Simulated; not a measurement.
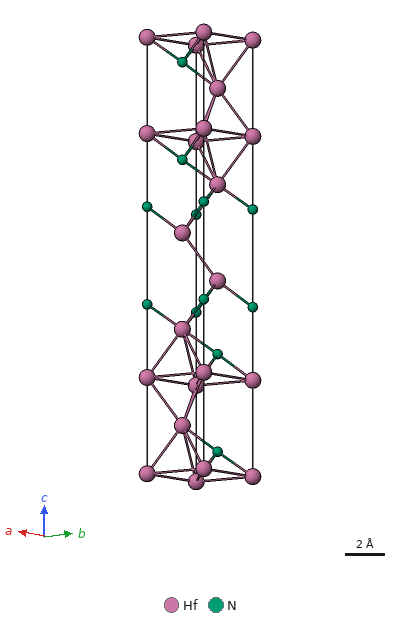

Figure 1. The input geometry (ball-and-stick view of the cell 3 times as large as that of the calculation, set on its symmetry axes, seen at an oblique angle). Near neighbours in the crystal (not all of them lie inside the picture): Hf has 12 Hf at 3.12 to 3.21 Å and 3 N at 2.29 Å; Hf has 12 Hf at 3.20 to 3.21 Å and 6 N at 2.24 Å; N has 6 Hf at 2.24 to 2.29 Å.

# Hf₃N₂: single-point calculation

System: Hf₃N₂ (R-3m, 5 atoms in the cell).
Method: DFT r2SCAN, scalar-relativistic, plane waves, PAW, no spin polarisation.

The structure derives from a Materials Project entry. It belongs to a series of runs on one base structure; here: bands on a fine mesh, Fermi surface. Figures and captions count atoms from 1; the log counts them from 0 in places.

### Input
```yaml
crystal:
  lattice:
    - [1.5994260872, 0.923429082, 7.7548432701]
    - [-1.5994260872, 0.923429082, 7.7548432701]
    - [0.0, -1.846858164, 7.7548432701]
  atoms:
    - { symbol: Hf, position: [0.77941866, 0.77941866, 0.77941866] }
    - { symbol: Hf, position: [0.22058134, 0.22058134, 0.22058134] }
    - { symbol: Hf, position: [0.0, 0.0, 0.0] }
    - { symbol: "N", position: [0.61191553, 0.61191553, 0.61191553] }
    - { symbol: "N", position: [0.38808447, 0.38808447, 0.38808447] }
basis:
  ecutwfc: 500
  ecutrho_ratio: 4
kpoints:
  mp_grid: { grid: [10, 10, 10] }
hamiltonian:
  xc: r2scan
scf:
  occupations: { method: gaussian, width: 0.05 }
output:
  forces: true
  stress: true
  eigenvalues: true
  eigenstates:
    nscf_kmesh: { grid: [16, 16, 16] }
    de_dk: true
    e_range: [-2.5, 2.5]
  write_density: true
  write_potential: true
  elf: true
  volumetric_format: npy
```

Run as:
```bash
dft run input.yaml --threads 8 --pin off --max-ram 15360MiB --backend cpu --events-out ev --progress --plain --runs-dir out
```

### The program's output
```
basis.fft_grid_basis auto: the FFT boxes are laid along the combinations [[1, -1, 0], [0, 1, 0], [0, -1, 1]] of the cell's own vectors, 3.199, 7.972 and 3.199 Å long. The dense box has 24×60×24 points. Along the cell's own vectors, as sized, it would have 60×60×60, 6.25 times as many. Of the 12 symmetry operations that the crystal satisfies within crystal.symmetry.tolerance (time reversal apart; of a slab, those that keep its plane) the dense box along the cell's own vectors carries 12, and the one as laid loses 8 of those. basis.fft_grid_basis: typed keeps the cell's own vectors: state it where this run's energies or levels are differenced outside the engine with another run's, or held beside a run that keeps those vectors. Those combinations have planes normal to reciprocal vector 3, as the cell's own vectors have. Each planar average written beside output.write_density, output.write_potential has a row for each plane of the box: 24. The volumetric files lie along those combinations, not along the cell's own vectors: a cube or XSF file states them, and fields.json those of NumPy files.
Engine: dft, x86_64-unknown-linux-gnu
Pseudopotentials: kind: paw
Pseudopotential: Hf, paw, valence charge 26, recommended cutoff 500 eV (meta_gga), Hf.paw
Pseudopotential: N, paw, valence charge 5, recommended cutoff 500 eV (meta_gga), N.paw
Functional definition: r2SCAN
  parameter k0 = 0.174
  parameter k1 = 0.065
  parameter a1 = 4.9479
  exchange = r2scan_x(k0 = k0, k1 = k1, a1 = a1)
  correlation = r2scan_c
Crystal: 5 atoms, lattice volume = 68.721 Å³
Basis set: ecut = 500 eV, 1733 PW (Γ), FFT grids on a1−a2, a2, −a2+a3, exchange–correlation on 96×240×96 points (64 copies of the dense FFT grid, shifted against one another)
Bands: 53, of which v1, the nominal top of the filled ones, is band 44 counted from 1 (43 counted from 0)
Symmetry: 12 space group operations
Space group: R-3m (ITA 166), of the structure as read, at distance tolerance 4.1e-5 Å
k-points: 116 of 1000
Non-local potential: Hf, projectors of the file, l = 0: 3, l = 1: 2, l = 2: 2, l = 3: 3
Non-local potential: N, projectors of the file, l = 0: 2, l = 1: 2, l = 2: 1
PAW form: soft (Blöchl's): semilocal exchange-correlation on the pseudo side does not see the compensation charge
PAW frozen core: Hf, regenerated for the run's functional (the file was generated under x = pbe(κ = 0.804, μ = 0.2195149727645171), c = pbe(β = 0.06672455060314922))
PAW frozen core: N, regenerated for the run's functional (the file was generated under x = pbe(κ = 0.804, μ = 0.2195149727645171), c = pbe(β = 0.06672455060314922))
PAW one-centre angular grid: Hf, 974 points (default); XC on 160 Gauss nodes
PAW one-centre angular grid: N, 302 points (default); XC on 160 Gauss nodes
Initial density: superposition of atomic densities (neutral atoms: chi_scale 0, normalization atom), corrected by the library's trained network
Initial wavefunctions: pseudopotential atomic-orbital guess
Functional: x = r2scan, c = r2scan; τ floored in thin density (d = 2e-4 eV/Å³)
SCF iter   1: F=—  HF=-47976.791995 eV  |F-HF|=—  |Δ(HF+E_count)|=         —  Δρ=1.46e-2  dr2=5.35e-1  dr2_τ=2.80e-1  ethr=1.77e-3  ⟨swp⟩=4.8  Hψ=18189  notcnv=0  defer=69
preconditioner: auto → Kerker (q_TF=auto, 2.843 Å⁻¹)  [metal: Δε(μ)=0.024 eV  Ē_g=18.848 eV  σ=0.050 eV  W_gap=0.26  n_scr=30 (ndim 8)  ℏωp=40.6 eV  f_vac=0.000  D(μ)=0.79/eV (n_scr^D=2)]
SCF iter   2: F=—  HF=-47976.873112 eV  |F-HF|=—  |Δ(HF+E_count)|=   8.11e-2  Δρ=9.35e-3  dr2=2.62e-1  dr2_τ=3.81e-3  ethr=6.08e-4  ⟨swp⟩=2.0  Hψ=10455  notcnv=0  defer=410
preconditioner: auto → Resta (q_TF=auto, 2.843 Å⁻¹)  ε∞=5.8  [insulator: Δε(μ)=0.059 eV  Ē_g=18.597 eV  σ=0.050 eV  W_gap=0.51  n_scr=30 (ndim 8)  ℏωp=40.6 eV  f_vac=0.000  D(μ)=0.76/eV (n_scr^D=2)  ε∞_Penn≈5.8]
SCF iter   3: F=—  HF=-47976.847808 eV  |F-HF|=—  |Δ(HF+E_count)|=   2.53e-2  Δρ=4.59e-3  dr2=1.37e-2  dr2_τ=2.60e-3  ethr=2.97e-4  ⟨swp⟩=2.5  Hψ=7851  notcnv=0  defer=410
SCF iter   4: F=—  HF=-47976.849051 eV  |F-HF|=—  |Δ(HF+E_count)|=   1.24e-3  Δρ=2.07e-3  dr2=3.19e-3  dr2_τ=1.69e-4  ethr=1.55e-5  ⟨swp⟩=2.0  Hψ=9613  notcnv=0  defer=407
SCF iter   5: F=—  HF=-47976.849781 eV  |F-HF|=—  |Δ(HF+E_count)|=   7.29e-4  Δρ=7.93e-4  dr2=8.11e-4  dr2_τ=7.01e-5  ethr=3.62e-6  ⟨swp⟩=2.0  Hψ=10834  notcnv=0  defer=407
SCF iter   6: F=—  HF=-47976.849391 eV  |F-HF|=—  |Δ(HF+E_count)|=   3.90e-4  Δρ=2.67e-4  dr2=3.46e-5  dr2_τ=6.11e-6  ethr=9.22e-7  ⟨swp⟩=2.0  Hψ=10850  notcnv=0  defer=407
SCF iter   7: F=—  HF=-47976.849425 eV  |F-HF|=—  |Δ(HF+E_count)|=   3.43e-5  Δρ=1.22e-4  dr2=1.56e-5  dr2_τ=2.27e-6  ethr=3.94e-8  ⟨swp⟩=2.0  Hψ=10873  notcnv=0  defer=407
SCF iter   8: F=—  HF=-47976.849422 eV  |F-HF|=—  |Δ(HF+E_count)|=   3.70e-6  Δρ=5.29e-5  dr2=1.44e-6  dr2_τ=3.00e-7  ethr=1.77e-8  ⟨swp⟩=2.0  Hψ=10835  notcnv=0  defer=407
SCF iter   9: F=—  HF=-47976.849422 eV  |F-HF|=—  |Δ(HF+E_count)|=   3.43e-7  Δρ=1.55e-5  dr2=1.29e-7  dr2_τ=1.01e-8  ethr=1.63e-9  ⟨swp⟩=2.0  Hψ=11022  notcnv=0  defer=407
SCF iter  10: F=—  HF=-47976.849422 eV  |F-HF|=—  |Δ(HF+E_count)|=   2.13e-7  Δρ=4.17e-6  dr2=1.20e-8  dr2_τ=5.18e-10  ethr=1.47e-10  ⟨swp⟩=2.0  Hψ=10841  notcnv=0  defer=407
SCF iter  11: F=—  HF=-47976.849422 eV  |F-HF|=—  |Δ(HF+E_count)|=   1.76e-8  Δρ=1.07e-6  dr2=8.27e-10  dr2_τ=1.02e-10  ethr=1.36e-11  ⟨swp⟩=2.0  Hψ=10493  notcnv=0  defer=407
SCF iter  12: F=—  HF=-47976.849422 eV  |F-HF|=—  |Δ(HF+E_count)|=  9.97e-10  Δρ=4.20e-7  dr2=1.70e-10  dr2_τ=1.41e-11  ethr=1.00e-12  ⟨swp⟩=2.0  Hψ=10842  notcnv=0  defer=407
SCF iter  13: F=—  HF=-47976.849422 eV  |F-HF|=—  |Δ(HF+E_count)|=  1.46e-11  Δρ=1.66e-7  dr2=2.83e-11  dr2_τ=3.05e-12  ethr=1.00e-12  ⟨swp⟩=2.1  Hψ=9284  notcnv=0  defer=407
SCF iter  14: F=-47976.849422 eV  HF=-47976.849422 eV  |F-HF|=4.37e-11  |Δ(HF+E_count)|=  1.46e-11  Δρ=7.27e-8  dr2=4.15e-12  dr2_τ=5.40e-13  ethr=1.00e-12  ⟨swp⟩=11.4  Hψ=32463  notcnv=0
SCF 1 converged in 14 iterations: F = -47976.849422 eV  dr2 = 4.15e-12
  greatest PAW one-centre occupation: 0.998 electrons in one spin orbital (limit 2), on the Hf atom at site 2 (counted from 0), in its partial waves of l = 3
```

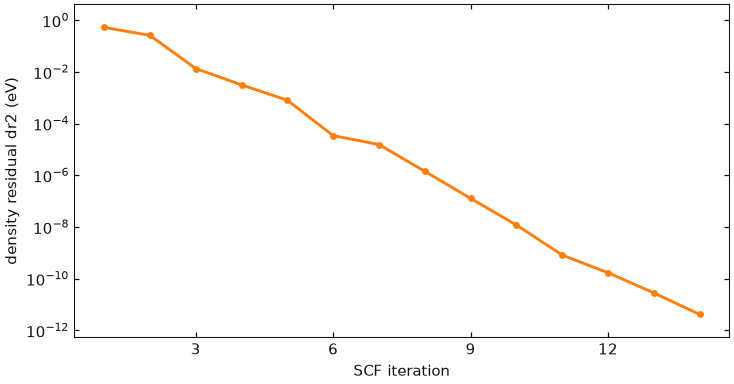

Figure 2. Convergence of the self-consistent field: density residual dr2 against the SCF iteration. The residual falls at every step.

```
NSCF: frozen V_eff on 417 k-points
SCF converged after 14 iterations
Free energy (F): -47976.849422 eV
Harris-Foulkes:  -47976.849422 eV  (|F-HF|=4.37e-11)
Internal energy: -47976.848728 eV  (E = F + TS)
E sigma→0 (E₀):  -47976.849075 eV
Entropy (-TS):   -0.000695 eV (-0.139 meV/atom)
Fermi energy:    22.045667 eV
--- Per-component energies (eV) ---
  E_band       = 323.134678
  E_kinetic    = 1538.513854
  E_local      = -14656.045844  (includes V_loc(G=0)·N_el)
  E_nonlocal   = -3654.866723
  E_hartree    = 6936.162338
  E_xc         = -972.971538
  E_vxc        = -1053.343865  (∫ρ·V_xc dr)
  E_paw        = -21114.417053  (= ΣΔE_a)
  E_vpaw       = 4223.882985  (= ΣTr[D̂ρ^β])
  E_aug_tail   = 0.000032  (compensation charges beyond the density's cutoff)
  E_vtau       = 52.669626  (kinetic-family band-sum trace: ∫τ·v_τ [+ j·A + Jᵃ·Aᵃ] dr)
  E_ewald      = -16054.129231
  E_core_change = 0.905436  (= ΣΔE_core)
  E_smearing   = -0.000695  (= −TS)
  E_closure    = 0.000000  (closes the sum)
  Σ components = -47976.849422   (vs F -47976.849422, Δ=0.00e0)
--- Forces (eV/Å), atoms counted from 1 ---
  atom   1  Hf     0.00000000    -0.00000000     0.11631713
  atom   2  Hf    -0.00000000     0.00000000    -0.11631713
  atom   3  Hf     0.00000000     0.00000000     0.00000000
  atom   4  N     -0.00000000    -0.00000000     0.01970937
  atom   5  N      0.00000000     0.00000000    -0.01970937
  max |Σ_I F_I| component: 1.39e-17 eV/Å
--- Stress (GPa, compression-positive) ---
        2.243945       0.000000       0.000000
        0.000000       2.243945      -0.000000
        0.000000      -0.000000       1.745385
  P = ⅓ Tr σ = 2.0778 GPa (20.778 kbar)
--- Band table (eV; the first three rows and the last of 116) ---
  k-point 0: bands = ["-42.5168", "-41.5137", "-41.4744", "-10.8392", "-10.3346", "-10.3346", "-9.9002", "-9.3544", "-9.2747", "-9.2747", "-9.2064", "-9.2064", "4.3103", "5.7576", "9.0943", "9.0943", "9.0964", "9.1477", "9.1538", "9.1538", "9.1773", "10.0799", "10.0909", "10.0909", "10.0991", "10.0993", "10.0993", "10.1048", "10.1077", "10.1377", "10.1377", "10.1464", "10.1464", "10.1769", "10.1789", "13.7879", "16.3386", "16.3386", "16.6230", "18.2187", "18.2187", "18.6874", "22.2105", "22.7101", "22.9384", "22.9384", "24.0667", "24.0667", "24.2619", "24.2619", "24.9179", "26.0718", "26.5244"]
  k-point 1: bands = ["-42.5128", "-41.5091", "-41.4715", "-10.8206", "-10.4155", "-10.3500", "-9.8700", "-9.3917", "-9.3035", "-9.2914", "-9.2692", "-9.2171", "4.4613", "5.7233", "9.0972", "9.0987", "9.1011", "9.1477", "9.1510", "9.1529", "9.1702", "10.0856", "10.0875", "10.0937", "10.0977", "10.1027", "10.1028", "10.1095", "10.1153", "10.1345", "10.1361", "10.1445", "10.1456", "10.1711", "10.1729", "14.0570", "15.9388", "16.4159", "17.0559", "17.3682", "18.0810", "19.1738", "21.4048", "22.6385", "23.1652", "23.2078", "23.9466", "23.9539", "24.8029", "24.9953", "25.1691", "25.9160", "26.5607"]
  k-point 2: bands = ["-42.5023", "-41.4968", "-41.4640", "-10.7719", "-10.6107", "-10.3901", "-9.8059", "-9.5247", "-9.4388", "-9.3339", "-9.3276", "-9.2456", "4.8418", "5.6344", "9.1078", "9.1102", "9.1145", "9.1370", "9.1479", "9.1542", "9.1554", "10.0837", "10.0997", "10.1005", "10.1008", "10.1116", "10.1120", "10.1152", "10.1277", "10.1315", "10.1330", "10.1402", "10.1412", "10.1562", "10.1613", "14.7348", "15.6546", "16.1713", "16.5633", "17.3820", "17.8011", "19.5689", "20.5437", "21.8830", "23.7824", "23.8098", "24.2101", "24.3802", "24.4323", "25.7964", "26.1308", "26.4749", "26.7196"]
  k-point 115: bands = ["-42.5168", "-41.5142", "-41.4739", "-10.8677", "-10.3346", "-10.3346", "-9.7739", "-9.4548", "-9.2739", "-9.2739", "-9.2072", "-9.2072", "4.3798", "5.6727", "9.0943", "9.0943", "9.0947", "9.1414", "9.1538", "9.1538", "9.1773", "10.0686", "10.0853", "10.0954", "10.0954", "10.0954", "10.0954", "10.0981", "10.1393", "10.1393", "10.1402", "10.1439", "10.1439", "10.1769", "10.1789", "14.1192", "15.7879", "16.3786", "16.3786", "18.1267", "18.1267", "20.1028", "20.9917", "22.6266", "22.6266", "23.6380", "23.6567", "24.8974", "24.8974", "25.1938", "25.1938", "25.9500", "25.9500"]
--- Fermi surface from the table of eigenstates, both spin states counted (twice the sheets' area in a run without spin) ---
  How far the three rows differ hints at the mesh's error and does not bound it.
  reading                E - E_F (eV)   area (Å⁻²)  resistivity times mean free path along x, y, z (Ω·m²), under one mean free path over the surface
  by tetrahedra                0.0034       14.045  2.5091e-15  2.5091e-15  1.7207e-15
  by the states' slopes       -0.0209       15.460  2.1822e-15  2.1822e-15  1.6651e-15
  on every second point        0.0441       12.926  2.7979e-15  2.7979e-15  1.8063e-15
```

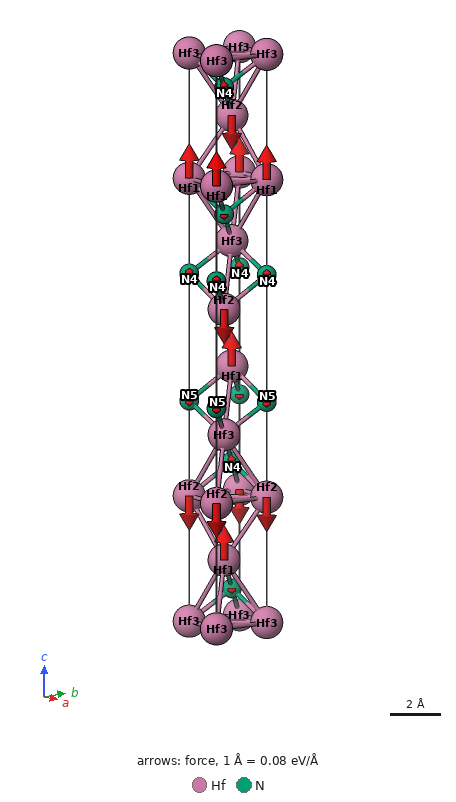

Figure 3. Forces on the atoms as red arrows (ball-and-stick view of the cell 3 times as large as that of the calculation, set on its symmetry axes, seen slightly off an axis; atoms are numbered from 1 in the order of the input). The largest act on Hf1, Hf2 (0.12 eV/Å). The geometry is not a stationary point of this energy.

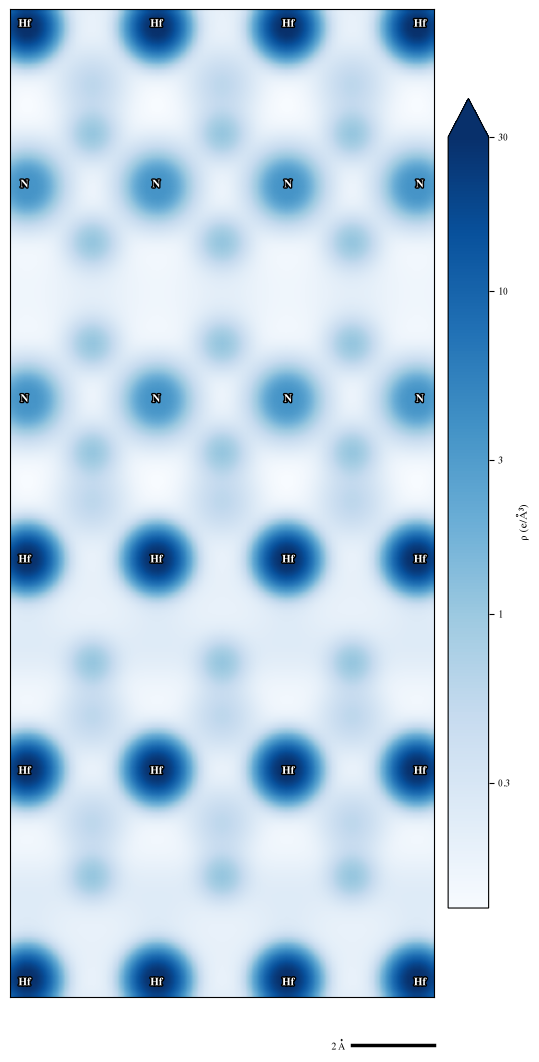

Figure 4. Valence electron density on the (100) plane of the conventional cell. Atoms in the plane: Hf and N. Hf–Hf (3.20 Å): the density is about 0.18 e/Å³ at the midpoint. Away from the nuclei the density in this plane falls to 0.12 e/Å³ at its lowest. The fields are those of the smooth PAW valence density.

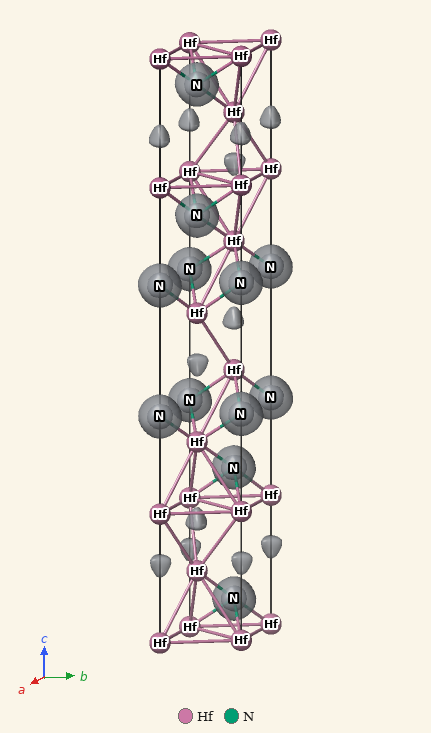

Figure 5. Isosurface of the electron localisation function at 0.75 (grey), seen slightly off an axis. Only the valence region is drawn (cores and ρ < 0.01 e/Å³ removed). Sticks mark near contacts. The outline is the cell set on symmetry axes. Along the contacts the grid gives the following. Hf–N (2.24 Å): the ELF peaks at about 0.80 in the valence shell of N, 0.6 Å from its nucleus, and drops to about 0.15 between the two atoms; no shared pair; the contact is polar. Hf–Hf (3.11 Å): the ELF is about 0.30 at the midpoint; no shared electron pair.

### Results in brief

```json
{"quantity": "outcome", "value": "converged"}
{"quantity": "space group (tolerance 0.01 Å)", "value": "R-3m (166)"}
{"quantity": "electrons treated", "value": "88"}
{"quantity": "free energy", "value": "−47976.8494 eV"}
{"quantity": "Fermi energy", "value": "22.046 eV"}
{"quantity": "gap on the k-point mesh", "value": "none (metallic)"}
{"quantity": "pressure", "value": "2.08 GPa"}
{"quantity": "largest force (length of the vector)", "value": "0.116 eV/Å"}
{"quantity": "hardware", "value": "8 threads of Intel Xeon @ 2.50GHz (Skylake/Cascade Lake), 189 GiB of memory available, shared host"}
{"quantity": "wall time", "value": "70 s (CPU time 5.5 min)"}
{"quantity": "peak memory", "value": "1.5 GiB"}
```

### Remarks

Spin–orbit coupling is left out, which matters for Hf.
